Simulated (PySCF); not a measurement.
**CCSD(T)/STO-3G run of SO2 (SMILES O=S=O)**

Aim: the vertical ionisation energy of SO2 at CCSD(T)/STO-3G, from 2 runs. The job is set up through a Python script.

Program for the calculation: PySCF 2.14.0.

14 further runs of the same task are left out: 7 that didn't finish, 7 set aside as unsound or not needed.

**What was measured.**

NIST CCCBDB quotes, for the gas: vertical ionisation energy 12.5 eV.

The results are compared with them further down.

## (1) The molecule

SO2: 3 atoms, total charge 0, spin state singlet. SMILES: `O=S=O`. The coordinates come from a PBE0-D4/def2-TZVP relaxation.

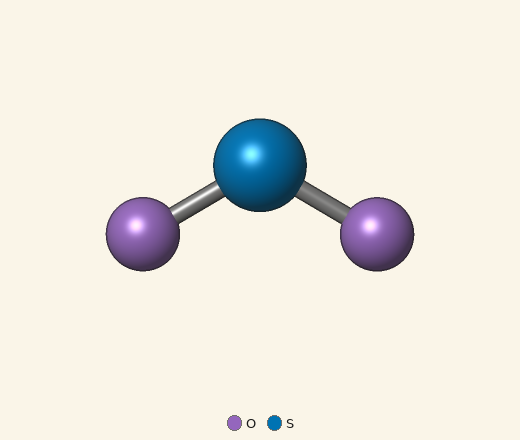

The structure, seen from a chosen angle (oxygen purple, sulfur blue).

## (2) A single-point energy at CCSD(T)/STO-3G

File job.py:

```python
# O=S=O
from pyscf import gto, scf, cc

mol = gto.M(
    atom='O -0.974420 0.645900 -0.459510; S 0.269520 0.357380 0.186790; O 0.704900 -1.003280 0.272720',
    verbose=3,
    basis='sto-3g',
    max_memory=1860,
)

mf = scf.RHF(mol)
mf.conv_tol = 1e-10
mf.kernel()
if not mf.converged:
    mf = mf.newton().run(mf.mo_coeff, mf.mo_occ)

mycc = cc.CCSD(mf, frozen=7)
mycc.kernel()
e_t = mycc.ccsd_t()
energy = mycc.e_tot + e_t
print('E = %.10f Eh' % energy)
```

Run with:

```bash
OMP_NUM_THREADS=1 python job.py
```

Standard output:

```text
converged SCF energy = -540.602692506144
E(CCSD) = -540.7922187446428  E_corr = -0.1895262384991423
CCSD(T) correction = -0.0191158634440535
E = -540.8113346081 Eh
```

Run time: 0.58 s. Hardware: 1 thread of AMD EPYC 9R45 (Zen 5), shared host; peak memory 0.1 GiB.

## (3) The doublet cation at the same level

File job.py:

```python
from pyscf import gto, scf, cc

mol = gto.M(
    atom='''
O     -1.841387     1.220574    -0.868348
S      0.509319     0.675350     0.352982
O      1.332068    -1.895924     0.515366
''',
    unit='bohr',
    charge=1,
    max_memory=1860,
    basis='sto-3g',
    verbose=3,
    spin=1,
)

hf = scf.UHF(mol)
hf.conv_tol = 1e-10
hf.kernel()
if not hf.converged:
    hf = hf.newton().run(hf.mo_coeff, hf.mo_occ)

mycc = cc.CCSD(hf, frozen=7)
mycc.kernel()
e_t = mycc.ccsd_t()
e_tot = mycc.e_tot + e_t
print(f'total energy: {e_tot:.8f} hartree')
```

Run with:

```bash
OMP_NUM_THREADS=1 python job.py
```

Standard output:

```text
converged SCF energy = -540.329232867922  <S^2> = 0.80764691  2S+1 = 2.0568392
E(UCCSD) = -540.547385151755  E_corr = -0.2181522838334824
UCCSD(T) correction = -0.0252784911642341
total energy: -540.57266364 hartree
```

Wall time 0.58 s (1 thread of AMD EPYC 9R45 (Zen 5), shared host); peak memory 0.1 GiB.

## (4) Results

Level: CCSD(T)/STO-3G, 7 core orbitals frozen.

| quantity | value |
| --- | --- |
| singlet SO2: total energy | -540.81133 Eh |
| singlet SO2: dipole moment (Hartree–Fock density) | 1.76 D |
| singlet SO2: HOMO energy (Hartree–Fock orbitals) | -7.68 eV |
| singlet SO2: LUMO energy (Hartree–Fock orbitals) | 4.68 eV |
| singlet SO2: HOMO–LUMO gap (Hartree–Fock orbitals) | 12.36 eV |
| singlet SO2: correlation energy (7 core orbitals frozen) | -208.6 mEh |
| singlet SO2: (T) correction | -19.12 mEh |
| singlet SO2: T1 diagnostic | 0.031 |
| doublet cation: total energy | -540.57266 Eh |
| doublet cation: HOMO energy (Hartree–Fock orbitals) (highest over α and β) | -18.32 eV |
| doublet cation: LUMO energy (Hartree–Fock orbitals) (lowest over α and β) | -6.60 eV |
| doublet cation: correlation energy (7 core orbitals frozen) | -243.4 mEh |
| doublet cation: (T) correction | -25.28 mEh |
| doublet cation: ⟨S²⟩ of the reference determinant | 0.808 |
| doublet cation: T1 diagnostic | 0.039 |
| vertical ionisation energy (to the doublet cation) | 6.495 eV |

In words: The vertical ionisation energy comes to 6.49 eV (627 kJ/mol). The measured vertical value is 12.50 eV (NIST CCCBDB): this level is 6.01 eV (48 %) too low. In a minimal basis such a difference can be off by several eV, whatever the method. The T1 diagnostic (singlet SO2) of 0.031 is above the customary mark for such species, so a single reference may not serve. The triples (singlet SO2) make up 9.2 % of the correlation energy. Mulliken charges (doublet cation) of the mean-field density run from -0.14 on O1 to +1.28 on S2; they depend strongly on the basis.
